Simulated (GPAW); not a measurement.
## SiO2: what the settings do to the optical spectrum

Settings are changed, step by step, from a base run on SiO2.

Program: GPAW 26.7.0. Level of theory: DFT, PBE, plane-wave PAW (GPAW data sets), scalar-relativistic, RPA, optical limit. Results are calculated unless marked as measured.

## (1) Starting point

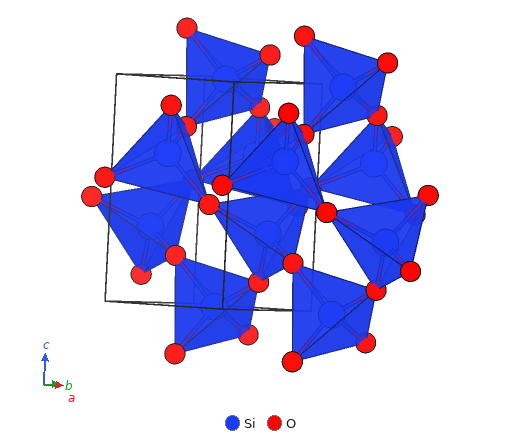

Start, viewed slightly off an axis; silicon blue, oxygen red. 2×1×1 cells are drawn. Some periodic images of atoms are drawn too.

Coordinates:

```
Si O
1.0
     4.91636    0.00000    0.00000
    -2.45818    4.25769    0.00000
     0.00000    0.00000    5.40840
Si O
3 6
Direct
  0.53027 0.53027 0.00000
  0.00000 0.46973 0.33333
  0.46973 0.00000 0.66667
  0.58646 0.85404 0.88109
  0.14596 0.73242 0.54775
  0.26758 0.41354 0.21442
  0.85404 0.58646 0.11891
  0.73242 0.14596 0.45225
  0.41354 0.26758 0.78558
```

## (2) Ground state

First the ground state: is it a metal or has it a gap?

This step: DFT, PBE, plane-wave PAW (GPAW data sets), scalar-relativistic, ground state (GPAW 26.7.0).

gs.py reads:

```python
from ase import Atoms
from ase.dft.bandgap import bandgap
from gpaw import GPAW, PW, FermiDirac

atoms = Atoms(['Si', 'Si', 'Si', 'O', 'O', 'O', 'O', 'O', 'O'],
              cell=[[4.916360000000, 0.000000000000, 0.000000000000],
                    [-2.458180000000, 4.257692654100, 0.000000000000],
                    [0.000000000000, 0.000000000000, 5.408400000000]],
              scaled_positions=[[0.530270000000, 0.530270000000, 0.000000000000],
                                [0.000000000000, 0.469730000000, 0.333333333300],
                                [0.469730000000, 0.000000000000, 0.666666666700],
                                [0.586460000000, 0.854040000000, 0.881086666700],
                                [0.145960000000, 0.732420000000, 0.547753333300],
                                [0.267580000000, 0.413540000000, 0.214420000000],
                                [0.854040000000, 0.586460000000, 0.118913333300],
                                [0.732420000000, 0.145960000000, 0.452246666700],
                                [0.413540000000, 0.267580000000, 0.785580000000]],
              pbc=[True, True, True])
atoms.calc = GPAW(mode=PW(550), xc='PBE', kpts={'size': (6, 6, 5), 'gamma': True},
                  occupations=FermiDirac(0.05), maxiter=150, txt='gs.txt')
print('energy (eV)', atoms.get_potential_energy())
print('Fermi level (eV)', atoms.calc.get_fermi_level())
print('valence electrons', atoms.calc.get_number_of_electrons())
print('gap (eV)', bandgap(atoms.calc, output=None)[0])
print('direct gap (eV)', bandgap(atoms.calc, direct=True, output=None)[0])
atoms.calc.write('gs.gpw')
```

Started as:

```sh
$ OMP_NUM_THREADS=1 python gs.py
```

Numbers of over 12 decimals in the logs are rounded to 6 here.

What it wrote:

```text
__  _  _
 | _ |_)|_||  |
 |__||  | ||/\| - 26.7.0

Versions:
  Python: 3.12.14
  ASE:    3.29.0
  Numpy:  2.5.5
  Scipy:  1.18.1
  Libxc:  7.0.0

Input parameters:
  mode=PW(ecut=550.0),
  kpts=MonkhorstPack(size=(6, 6, 5), gamma=True),
  maxiter=150,
  occupations=Occupations(name='fermi-dirac', width=0.05, fixmagmom=False),
  xc=XC(name='PBE')

Diagonalizing LCAO Hamiltonian
Converting LCAO to pw mode

[...]
|         31 |        13.655 |     0.000 |
|         32 |        14.518 |     0.000 |

Gap: 6.010 eV
Transition (v -> c):
  (s=0, k=36, n=23, [0.33, 0.33, 0.00]) -> (s=0, k=0, n=24, [0.00, 0.00, 0.00])
Direct/indirect transitions are different
Direct gap: 6.330 eV
Transition at: (s=0, k=0, n=23, [0.00, 0.00, 0.00])

--- standard output ---
energy (eV) -70.355975
Fermi level (eV) 2.681039
valence electrons 48.0
gap (eV) 6.010498
direct gap (eV) 6.329880
[key lines of the parts left out:]
Converged in 9 steps
Free energy:     -70.355975
dipole moment: (-5.237186, -9.071072, -11.522469)  # |e|*Ang
```

It took 1.9 min on 1 thread of Arm Neoverse V1, shared host; peak memory 0.31 GiB.

Read-outs, printed or worked out from the files:

- energy: -70.3560 eV
- Fermi energy: 2.681 eV
- gap on the k-mesh: 6.010 eV
- direct gap on the mesh: 6.330 eV
- electrons: 48

There is a gap, 6.01 eV on this mesh (points off the mesh can give less), so no carriers' term is needed.

## (3) Bands for the response

At the fixed density, many empty bands are solved on the mesh of the response, since the spectrum sums over them.

This step: DFT, PBE, plane-wave PAW (GPAW data sets), scalar-relativistic, bands at fixed density (GPAW 26.7.0).

nscf.py reads:

```python
from ase.dft.bandgap import bandgap
from gpaw import GPAW, FermiDirac

calc = GPAW('gs.gpw').fixed_density(kpts={'size': (6, 6, 5), 'gamma': True}, nbands=72, convergence={'bands': 66},
                                    occupations=FermiDirac(0.001), txt='nscf.txt')
print('gap (eV)', bandgap(calc, output=None)[0])
print('direct gap (eV)', bandgap(calc, direct=True, output=None)[0])
print('top band over the Fermi level (eV)', min(calc.get_eigenvalues(kpt=k)[65] for k in range(len(calc.get_ibz_k_points()))) - calc.get_fermi_level())
calc.write('full.gpw', mode='all')
```

Started as:

```sh
$ OMP_NUM_THREADS=1 python nscf.py
```

What it wrote:

```text
Diagonalizing LCAO Hamiltonian
Converting LCAO to pw mode
convergence criteria:
- Maximum integral of absolute [eigenst]ate change: 4e-08 eV^2 / valence electron
maximum number of iterations: 150

SCF iterations
|iter     |      energy | eigst |  dens |
|iter:   1||             | +3.30 |       |
|iter:   2||             | +2.13 |       |
|iter:   3||             | +1.08 |       |
[...]
|iter:  19||             | -6.94 |       |
|iter:  20||             | -7.33 |       |
|iter:  21||             | -7.61c|       |
SCF steps: 21
  __  _  _
 | _ |_)|_||  |
 |__||  | ||/\| - 26.7.0

Versions:
  Python: 3.12.14
  ASE:    3.29.0
  Numpy:  2.5.5
  Scipy:  1.18.1
  Libxc:  7.0.0

Input parameters:
  mode=PW(ecut=550.0),
  convergence={'bands': 66},
  gpts=array([27, 27, 30]),
  kpts=MonkhorstPack(size=(6, 6, 5), gamma=True),
  maxiter=150,
  nbands=72,
  occupations=Occupations(name='fermi-dirac', width=0.001, fixmagmom=False),
  parallel={},
  xc=XC(name='PBE')

--- standard output ---
gap (eV) 6.010498
direct gap (eV) 6.329880
top band over the Fermi level (eV) 26.302198
```

Elapsed: 8.7 min, on 1 thread; peak memory 0.46 GiB.

## (4) Dielectric function, RPA

Transitions between filled and empty bands, summed over the zone, give the optical response, so mesh, band count and broadening shape it.

The induced potential is part of this response.

This step: DFT, PBE, plane-wave PAW (GPAW data sets), scalar-relativistic, RPA, optical limit (GPAW 26.7.0).

df.py reads:

```python
from gpaw.response.df import DielectricFunction

df = DielectricFunction('full.gpw', frequencies={'type': 'nonlinear', 'domega0': 0.03, 'omega2': 8},
                        ecut=50,
                        eta=0.12,
                        nbands=66,
                        txt='df.txt')
for direction in ['x', 'z']:
    df.get_dielectric_function(xc='RPA', direction=direction, filename=f'df_{direction}.csv')
```

Started as:

```sh
$ OMP_NUM_THREADS=1 python df.py
```

What it wrote:

```text
Using integrator: PointIntegrator
NonLinearFrequencyDescriptor(from 0.000 to 48.709 eV, 462 points)
Nonperiodic BCs:  [False False False]
Using integrator: PointIntegrator
NonLinearFrequencyDescriptor(from 0.000 to 48.709 eV, 462 points)
Nonperiodic BCs:  [False False False]

Calculating chi0 body with:
    Ground state adapter containing:
    Number of spins: 1
    Number of kpoints: 180
    Number of irreducible kpoints: 55
    Number of completely occupied states: 24
    Number of partially occupied states: 24

    Linear response parametrization:
    q_c: [0.0, 0.0, 0.0]
[...]
Calculating chi0 optical extensions with:
    Ground state adapter containing:
    Number of spins: 1
    Number of kpoints: 180
    Number of irreducible kpoints: 55
    Number of completely occupied states: 24
    Number of partially occupied states: 24

    Linear response parametrization:
    Number of frequency points: 462
    Planewave cutoff: 50.0
    Number of bands: 66
    Number of planewaves: 85
    Broadening (eta): 0.12
Integrating chi0 head and wings.

Symmetries of q_c:
    Direct symmetries (Uq -> q): 2
    Indirect symmetries (TUq -> q): 2
In total 4 allowed symmetries.

55 groups of equivalent kpoints. 69.444444% reduction.

Integral kind: spectral function wings
```

It took 60 s on 1 thread; peak memory 0.39 GiB.

Numbers from this step:

- electronic dielectric constant ε∞, mean over x, y and z (by symmetry where fewer were run): 2.321

The Im ε has structure finer than the step of the table below, so its rows give means over 1 eV, whole bins alone (the curve runs from 0 to 14.0 eV). Peaks (eV: height): E ∥ x 10.4: 3.02; E ∥ z 9.7: 3.10.

Sum at mesh points, not converged in k; values under the direct gap are tails of Lorentzian lines. Im ε against photon energy; means over each step:

| photon energy (eV) | E ∥ x | E ∥ z |
| --- | --- | --- |
| 1 | 0.00198 | 0.00207 |
| 2 | 0.00418 | 0.00437 |
| 3 | 0.00687 | 0.00719 |
| 4 | 0.0106 | 0.0111 |
| 5 | 0.0164 | 0.0173 |
| 6 | 0.0285 | 0.0295 |
| 7 | 0.0926 | 0.0928 |
| 8 | 0.561 | 0.583 |
| 9 | 1.30 | 1.61 |
| 10 | 2.59 | 2.73 |
| 11 | 2.38 | 2.11 |
| 12 | 1.85 | 1.91 |
| 13 | 1.89 | 1.90 |

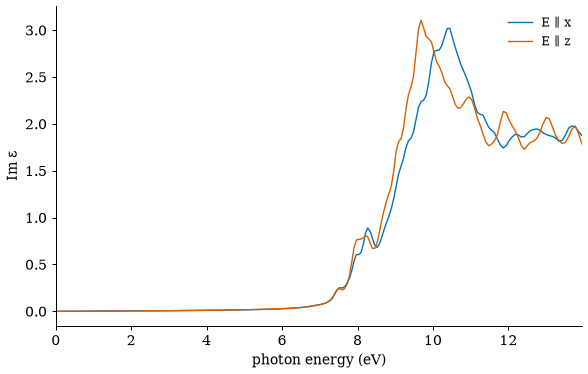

Im ε, plotted against photon energy.

## (5) Scissors of 0.25 eV

The gap is opened by hand; the transitions move up and the static response falls.

Changes to df.py since step 4:

```diff
@@ -6,2 +6,3 @@
                         nbands=66,
+                        eshift=0.25,
                         txt='df.txt')
```

Started as:

```sh
$ OMP_NUM_THREADS=1 python df.py
```

What it wrote:

```text
Using integrator: PointIntegrator
NonLinearFrequencyDescriptor(from 0.000 to 48.709 eV, 462 points)
Nonperiodic BCs:  [False False False]
Using integrator: PointIntegrator
NonLinearFrequencyDescriptor(from 0.000 to 48.709 eV, 462 points)
Nonperiodic BCs:  [False False False]

Calculating chi0 body with:
    Ground state adapter containing:
    Number of spins: 1
    Number of kpoints: 180
    Number of irreducible kpoints: 55
    Number of completely occupied states: 24
    Number of partially occupied states: 24

    Linear response parametrization:
    q_c: [0.0, 0.0, 0.0]
[...]
Calculating chi0 optical extensions with:
    Ground state adapter containing:
    Number of spins: 1
    Number of kpoints: 180
    Number of irreducible kpoints: 55
    Number of completely occupied states: 24
    Number of partially occupied states: 24

    Linear response parametrization:
    Number of frequency points: 462
    Planewave cutoff: 50.0
    Number of bands: 66
    Number of planewaves: 85
    Broadening (eta): 0.12
Integrating chi0 head and wings.

Symmetries of q_c:
    Direct symmetries (Uq -> q): 2
    Indirect symmetries (TUq -> q): 2
In total 4 allowed symmetries.

55 groups of equivalent kpoints. 69.444444% reduction.

Integral kind: spectral function wings
```

Wall time 60 s (1 thread); peak memory 0.39 GiB.

Numbers from this step:

* electronic dielectric constant ε∞, mean over x, y and z (by symmetry where fewer were run): 2.298

The Im ε, E ∥ x has structure finer than the step of the table below, so its rows give means over 1 eV, whole bins alone (the curve runs from 0 to 14.0 eV). Peaks (eV: height): base run 10.4: 3.02; scissors of 0.25 eV 10.7: 3.04.

The runs together, line E ∥ x. The Im ε, E ∥ x by photon energy; means over each step:

| photon energy (eV) | base run | scissors of 0.25 eV |
| --- | --- | --- |
| 1 | 0.00198 | 0.00185 |
| 2 | 0.00418 | 0.00390 |
| 3 | 0.00687 | 0.00637 |
| 4 | 0.0106 | 0.00971 |
| 5 | 0.0164 | 0.0148 |
| 6 | 0.0285 | 0.0243 |
| 7 | 0.0926 | 0.0587 |
| 8 | 0.561 | 0.406 |
| 9 | 1.30 | 1.04 |
| 10 | 2.59 | 2.30 |
| 11 | 2.38 | 2.61 |
| 12 | 1.85 | 1.89 |
| 13 | 1.89 | 1.90 |

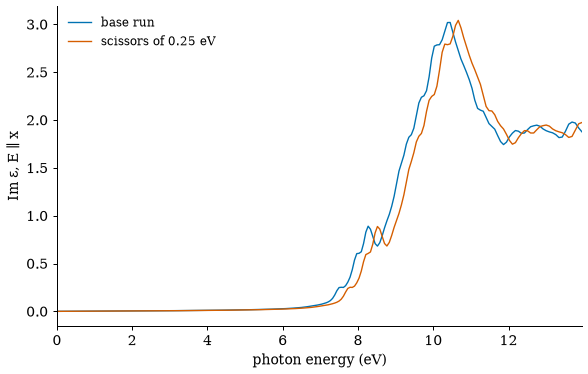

Im ε, E ∥ x, plotted against photon energy.

ε∞ goes from 2.32 to 2.30, at about the same cost with the bands' step included (this step alone took 60 s, against 60 s).

## (6) Scissors of 0.5 eV

Changes to df.py since step 5:

```diff
@@ -6,3 +6,3 @@
                         nbands=66,
-                        eshift=0.25,
+                        eshift=0.5,
                         txt='df.txt')
```

Started as:

```sh
$ OMP_NUM_THREADS=1 python df.py
```

What it wrote:

```text
Using integrator: PointIntegrator
NonLinearFrequencyDescriptor(from 0.000 to 48.709 eV, 462 points)
Nonperiodic BCs:  [False False False]
Using integrator: PointIntegrator
NonLinearFrequencyDescriptor(from 0.000 to 48.709 eV, 462 points)
Nonperiodic BCs:  [False False False]

Calculating chi0 body with:
    Ground state adapter containing:
    Number of spins: 1
    Number of kpoints: 180
    Number of irreducible kpoints: 55
    Number of completely occupied states: 24
    Number of partially occupied states: 24

    Linear response parametrization:
    q_c: [0.0, 0.0, 0.0]
[...]
Calculating chi0 optical extensions with:
    Ground state adapter containing:
    Number of spins: 1
    Number of kpoints: 180
    Number of irreducible kpoints: 55
    Number of completely occupied states: 24
    Number of partially occupied states: 24

    Linear response parametrization:
    Number of frequency points: 462
    Planewave cutoff: 50.0
    Number of bands: 66
    Number of planewaves: 85
    Broadening (eta): 0.12
Integrating chi0 head and wings.

Symmetries of q_c:
    Direct symmetries (Uq -> q): 2
    Indirect symmetries (TUq -> q): 2
In total 4 allowed symmetries.

55 groups of equivalent kpoints. 69.444444% reduction.

Integral kind: spectral function wings
```

Run time: 61 s. Hardware: 1 thread; peak memory 0.39 GiB.

Numbers from this step:

```
electronic dielectric constant ε∞, mean over x, y and z (by symmetry where fewer were run) : 2.275
```

The Im ε, E ∥ x has structure finer than the step of the table below, so its rows give means over 1 eV, whole bins alone (the curve runs from 0 to 14.0 eV). Peaks (eV: height): base run 10.4: 3.02; scissors of 0.5 eV 10.9: 3.02.

The runs together, line E ∥ x. The Im ε, E ∥ x by photon energy; means over each step:

| photon energy (eV) | base run | scissors of 0.5 eV |
| --- | --- | --- |
| 1 | 0.00198 | 0.00174 |
| 2 | 0.00418 | 0.00364 |
| 3 | 0.00687 | 0.00593 |
| 4 | 0.0106 | 0.00895 |
| 5 | 0.0164 | 0.0134 |
| 6 | 0.0285 | 0.0213 |
| 7 | 0.0926 | 0.0445 |
| 8 | 0.561 | 0.251 |
| 9 | 1.30 | 0.843 |
| 10 | 2.59 | 1.98 |
| 11 | 2.38 | 2.76 |
| 12 | 1.85 | 1.98 |
| 13 | 1.89 | 1.90 |

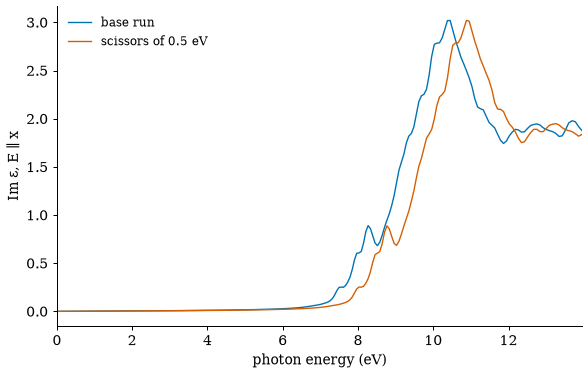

Im ε, E ∥ x, plotted against photon energy.

ε∞ goes from 2.32 to 2.27, at about the same cost with the bands' step included (this step alone took 61 s, against 60 s).

## (7) Scissors of 0.75 eV

A scissors shift moves all empty bands up rigidly, as a cheap stand-in for the quasiparticle correction.

Changes to df.py since step 6:

```diff
@@ -6,3 +6,3 @@
                         nbands=66,
-                        eshift=0.5,
+                        eshift=0.75,
                         txt='df.txt')
```

Started as:

```sh
$ OMP_NUM_THREADS=1 python df.py
```

What it wrote:

```text
Using integrator: PointIntegrator
NonLinearFrequencyDescriptor(from 0.000 to 48.709 eV, 462 points)
Nonperiodic BCs:  [False False False]
Using integrator: PointIntegrator
NonLinearFrequencyDescriptor(from 0.000 to 48.709 eV, 462 points)
Nonperiodic BCs:  [False False False]

Calculating chi0 body with:
    Ground state adapter containing:
    Number of spins: 1
    Number of kpoints: 180
    Number of irreducible kpoints: 55
    Number of completely occupied states: 24
    Number of partially occupied states: 24

    Linear response parametrization:
    q_c: [0.0, 0.0, 0.0]
[...]
Calculating chi0 optical extensions with:
    Ground state adapter containing:
    Number of spins: 1
    Number of kpoints: 180
    Number of irreducible kpoints: 55
    Number of completely occupied states: 24
    Number of partially occupied states: 24

    Linear response parametrization:
    Number of frequency points: 462
    Planewave cutoff: 50.0
    Number of bands: 66
    Number of planewaves: 85
    Broadening (eta): 0.12
Integrating chi0 head and wings.

Symmetries of q_c:
    Direct symmetries (Uq -> q): 2
    Indirect symmetries (TUq -> q): 2
In total 4 allowed symmetries.

55 groups of equivalent kpoints. 69.444444% reduction.

Integral kind: spectral function wings
```

The job ended after 59 s (1 thread; peak memory 0.39 GiB).

Read-outs, printed or worked out from the files:

| Item | Value |
| --- | --- |
| electronic dielectric constant ε∞, mean over x, y and z (by symmetry where fewer were run) | 2.253 |

The Im ε, E ∥ x has structure finer than the step of the table below, so its rows give means over 1 eV, whole bins alone (the curve runs from 0 to 14.0 eV). Peaks (eV: height): base run 10.4: 3.02; scissors of 0.75 eV 11.2: 3.04.

The runs together, line E ∥ x. Table of Im ε, E ∥ x by photon energy; means over each step:

| photon energy (eV) | base run | scissors of 0.75 eV |
| --- | --- | --- |
| 1 | 0.00198 | 0.00163 |
| 2 | 0.00418 | 0.00341 |
| 3 | 0.00687 | 0.00553 |
| 4 | 0.0106 | 0.00828 |
| 5 | 0.0164 | 0.0123 |
| 6 | 0.0285 | 0.0189 |
| 7 | 0.0926 | 0.0352 |
| 8 | 0.561 | 0.148 |
| 9 | 1.30 | 0.691 |
| 10 | 2.59 | 1.64 |
| 11 | 2.38 | 2.75 |
| 12 | 1.85 | 2.16 |
| 13 | 1.89 | 1.86 |

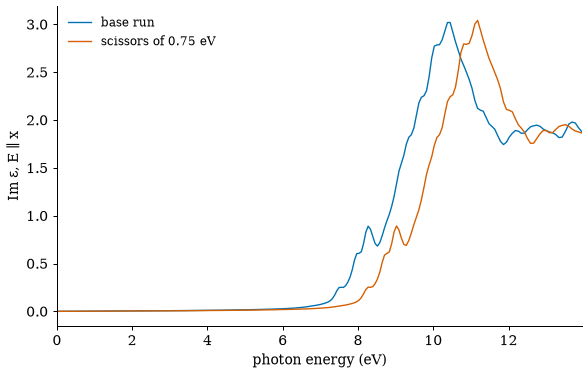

Im ε, E ∥ x against photon energy.

ε∞ goes from 2.32 to 2.25, at about the same cost with the bands' step included (this step alone took 59 s, against 60 s).

## (8) Scissors of 1 eV

Changes to df.py since step 7:

```diff
@@ -6,3 +6,3 @@
                         nbands=66,
-                        eshift=0.75,
+                        eshift=1,
                         txt='df.txt')
```

Started as:

```sh
$ OMP_NUM_THREADS=1 python df.py
```

What it wrote:

```text
Using integrator: PointIntegrator
NonLinearFrequencyDescriptor(from 0.000 to 48.709 eV, 462 points)
Nonperiodic BCs:  [False False False]
Using integrator: PointIntegrator
NonLinearFrequencyDescriptor(from 0.000 to 48.709 eV, 462 points)
Nonperiodic BCs:  [False False False]

Calculating chi0 body with:
    Ground state adapter containing:
    Number of spins: 1
    Number of kpoints: 180
    Number of irreducible kpoints: 55
    Number of completely occupied states: 24
    Number of partially occupied states: 24

    Linear response parametrization:
    q_c: [0.0, 0.0, 0.0]
[...]
Calculating chi0 optical extensions with:
    Ground state adapter containing:
    Number of spins: 1
    Number of kpoints: 180
    Number of irreducible kpoints: 55
    Number of completely occupied states: 24
    Number of partially occupied states: 24

    Linear response parametrization:
    Number of frequency points: 462
    Planewave cutoff: 50.0
    Number of bands: 66
    Number of planewaves: 85
    Broadening (eta): 0.12
Integrating chi0 head and wings.

Symmetries of q_c:
    Direct symmetries (Uq -> q): 2
    Indirect symmetries (TUq -> q): 2
In total 4 allowed symmetries.

55 groups of equivalent kpoints. 69.444444% reduction.

Integral kind: spectral function wings
```

Elapsed: 61 s, on 1 thread; peak memory 0.39 GiB.

This step gave:

```
electronic dielectric constant ε∞, mean over x, y and z (by symmetry where fewer were run) : 2.232
```

(Continued in part 2 of 2.)

[Machine, clock and banner lines and Python warnings are left out of the logs.]

[Logs are printed without paths, hosts, clocks, repeated set-up lines and the standing remarks that a program may print on its own settings, such as how far it seeks lower states.]

[Hosts, paths, dates, database ids (printed as entryN), source tags and the programs' standing remarks are cut or masked in the printed files.]
